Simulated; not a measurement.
# CdO (Monteponite, Fm-3m): phonons up a ladder of methods, part 2 of 2

Which level is worth its cost for the vibrations of CdO (Monteponite, Fm-3m)?

DFT PBEsol, scalar-relativistic, plane waves, PAW; PAW set soft_1 (the session's first sound run).

So far, highest optical mode at the zone centre (no LO-TO term) (cm⁻¹): step 4 (phonons at this level, level PBEsol, PAW; PAW set soft 1) 254; step 6 (LDA, PAW; PAW set soft_1, cell volume -3.5 %) 268; step 8 (PBE, PAW; PAW set soft_1, cell volume +5.0 %) 228.

**9. Relaxation at the next level, level PBE+D3(BJ), PAW; PAW set soft 1, dispersion d3bj (continued)**

Step by step:

| step | energy less that of the first step (eV) | largest force component (eV/Å) | pressure (GPa) | volume (Å³) |
| --- | --- | --- | --- | --- |
| 1 | 0.0000 | 0.0000 | 3.30 | 25.80 |
| 2 | -0.0043 | 0.0000 | -0.57 | 26.50 |
| 3 | -0.0047 | 0.0000 | -0.02 | 26.39 |
| 4 | -0.0048 | 0.0000 | 0.00 | 26.39 |
| 5* | -0.0061 | 0.0000 | 0.07 | 26.39 |
| 6 | -0.0061 | 0.0000 | 0.00 | 26.40 |
| 7* | -0.0061 | 0.0000 | 0.00 | 26.40 |

Relaxation steps marked * repeat the geometry before them on a plane-wave basis chosen anew for their cell, so energy and pressure can jump there.

Forces are held to the 48 operations that the run works with; a distortion that breaks them can't arise in this run.

| conventional cell, symmetrised | before | after | change |
| --- | --- | --- | --- |
| a (Å) | 4.691 | 4.727 | +0.8 % |
| b (Å) | 4.691 | 4.727 | +0.8 % |
| c (Å) | 4.691 | 4.727 | +0.8 % |
| volume (Å³/atom) | 12.90 | 13.20 | +2.3 % |

Final coordinates:

```xyz
2
Lattice="0.0000 2.3635 2.3635 2.3635 0.0000 2.3635 2.3635 2.3635 0.0000" Properties=species:S:1:pos:R:3 pbc="T T T"
Cd    0.0000    0.0000    0.0000
O     2.3635    2.3635    2.3635
```

The volume is 13.20 Å³/atom, +2.3 % against the base level.

**10. Phonons at this level, level PBE+D3(BJ), PAW; PAW set soft 1, dispersion d3bj**

File input.yaml:

```yaml
crystal:
  lattice:
    - [0.0, 2.363475299, 2.363475299]
    - [2.363475299, 0.0, 2.363475299]
    - [2.363475299, 2.363475299, 0.0]
  atoms:
    - { symbol: Cd, position: [0.0, 0.0, 0.0] }
    - { symbol: O, position: [0.5, 0.5, 0.5] }
kpoints:
  mp_grid: { grid: [16, 16, 16] }
hamiltonian:
  xc: pbe
  dispersion: d3bj
  pseudopotentials: { kind: paw, paw: { folder: soft_1 } }
scf:
  occupations: { method: methfessel_paxton, width: 0.2 }
output:
  eigenvalues: true
phonons:
  method: dfpt
```

The run is started by

```sh
dft run input.yaml --threads 4 --pin off --max-ram 16384MiB --backend cpu --events-out ev --progress --plain --runs-dir out
```

It took 12 s on 4 threads of Arm Neoverse V1, shared host; peak memory 0.72 GiB.

Patterns of degenerate modes are one choice out of their space. The modes at Γ (shares of kinetic energy by element, %):

| mode | frequency (cm⁻¹) | symmetry | Cd % | O % |
| --- | --- | --- | --- | --- |
| 1 | 0.0 | acoustic | 88 | 12 |
| 2 | 0.0 | acoustic | 88 | 12 |
| 3 | 0.0 | acoustic | 88 | 12 |
| 4 | 248.8 | T1u | 12 | 88 |
| 5 | 248.8 | T1u | 12 | 88 |
| 6 | 248.8 | T1u | 12 | 88 |

The highest optical mode at the zone centre (no LO-TO term) is 248.8 cm⁻¹, -4.8 cm⁻¹ against the base run, at a volume +2.3 % from the base.

**11. Comparing the runs**

Times are for 4 threads of Arm Neoverse V1, shared host. The series side by side:

| no. | level | highest optical mode at the zone centre (no LO-TO term) (cm⁻¹) | volume per atom (Å³) | time | memory (GiB) |
| --- | --- | --- | --- | --- | --- |
| 1 | PBEsol, PAW; PAW set soft_1 | 253.6 | 12.90 | 12 s | 0.72 |
| 2 | LDA, PAW; PAW set soft_1 | 267.9 | 12.45 | 11 s | 0.70 |
| 3 | PBE, PAW; PAW set soft_1 | 228.0 | 13.55 | 12 s | 0.72 |
| 4 | PBE+D3(BJ), PAW; PAW set soft_1 | 248.8 | 13.20 | 12 s | 0.72 |

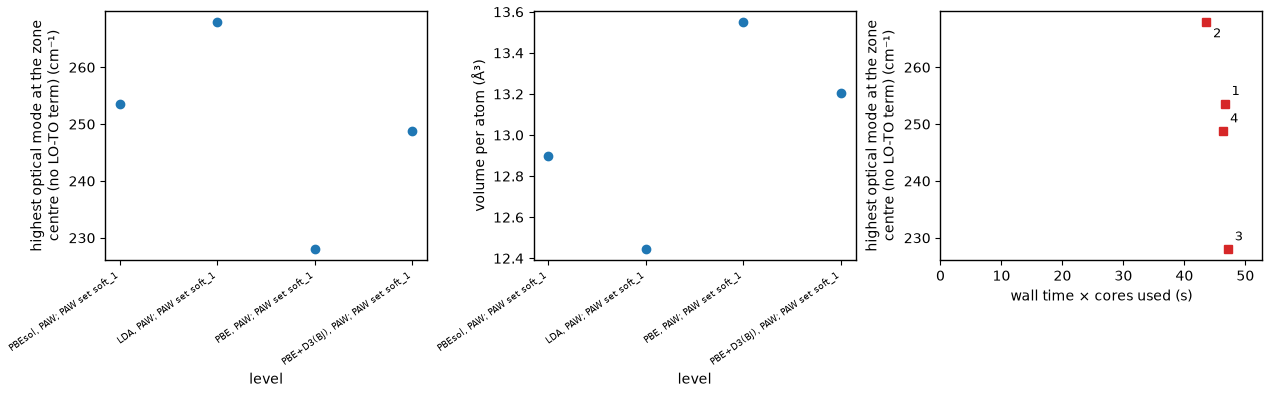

The series as plots; the last panel sets the first result against cost, with the runs numbered as in the table.

**12. The ladder**

All rungs together, with their cost.

Cost is the CPU time of the rung's last relaxation and its phonon run. Ladder, by row:

| level | volume (Å³/atom) | gap on mesh (eV) | highest optical mode at Γ (cm⁻¹) | lowest solved mode, acoustic zeros apart (cm⁻¹) | highest frequency (cm⁻¹) | zero-point energy (eV/cell) | mean ε∞ | core-minutes |
| --- | --- | --- | --- | --- | --- | --- | --- | --- |
| PBEsol, PAW; PAW set soft_1 | 12.9 | 0 | 253.6 | 253.6 | – | – | – | 0.9 |
| LDA, PAW; PAW set soft_1 | 12.45 | 0 | 267.9 | 267.9 | – | – | – | 1.1 |
| PBE, PAW; PAW set soft_1 | 13.55 | 0 | 228 | 228 | – | – | – | 1.1 |
| PBE+D3(BJ), PAW; PAW set soft_1 | 13.2 | 0 | 248.8 | 248.8 | – | – | – | 1.1 |

**13. Summary of results**

| Item | Value |
| --- | --- |
| highest optical mode at the zone centre (no LO-TO term), PBEsol, PAW; PAW set soft_1 | 254 cm⁻¹ |
| highest optical mode at the zone centre (no LO-TO term), LDA, PAW; PAW set soft_1 | 268 cm⁻¹ |
| highest optical mode at the zone centre (no LO-TO term), PBE, PAW; PAW set soft_1 | 228 cm⁻¹ |
| highest optical mode at the zone centre (no LO-TO term), PBE+D3(BJ), PAW; PAW set soft_1 | 249 cm⁻¹ |

**Reading.** Across the rungs the highest optical mode at the zone centre (no LO-TO term) spans 228 cm⁻¹ (PBE, PAW; PAW set soft_1) to 268 cm⁻¹ (LDA, PAW; PAW set soft_1), a spread of 15.7 % of the base value, while the cell spans 12.45 (LDA, PAW; PAW set soft_1) to 13.55 Å³/atom (PBE, PAW; PAW set soft_1). Rung by rung, a larger cell goes with a softer mode, which suggests that volume drives much of the spread. The phonon runs cost from 40 s (LDA, PAW; PAW set soft_1) to 43 s (PBE, PAW; PAW set soft_1) of CPU time. With no gap, or one that is small against the smearing, the frequencies hang on the k mesh and the smearing, most of all near Kohn anomalies. A semilocal functional can close a gap that the real compound would have, so the metallic treatment may be an artefact of the level. The PAW files were made for PBE and serve the other functionals too. In the phonons the program treats the change of the C6 weights of the dispersion term with coordination only in part. These are harmonic frequencies at zero temperature: anharmonic shifts, linewidths and thermal expansion are left out.

Calculation against experiment:

| quantity | measured | PBEsol, PAW; PAW set soft_1 | LDA, PAW; PAW set soft_1 | PBE, PAW; PAW set soft_1 | PBE+D3(BJ), PAW; PAW set soft_1 |
| --- | --- | --- | --- | --- | --- |
| infrared mode, zone-centre TO (cm⁻¹) | 262 | 254 (-3.2 %) | 268 (+2.3 %) | 228 (-13.0 %) | 249 (-5.0 %) |

Measured values from pmc:5244377 (2017).

**Verdict.** For the infrared mode, of the levels listed nearest comes LDA, PAW; PAW set soft_1 (+2.3 %, good agreement) and farthest PBE, PAW; PAW set soft_1 (-13.0 %, a clear miss). The grades are ours: good and fair within 3 and 7 % for the infrared mode. Zero-point motion and thermal expansion are not in the computed infrared mode.

[Logs are printed without paths, hosts, clocks, repeated set-up lines and the standing remarks that a program may print on its own settings, such as how far it seeks lower states.]

[Hosts, paths, dates, database ids (printed as entryN), source tags and the programs' standing remarks are cut or masked in the printed files.]
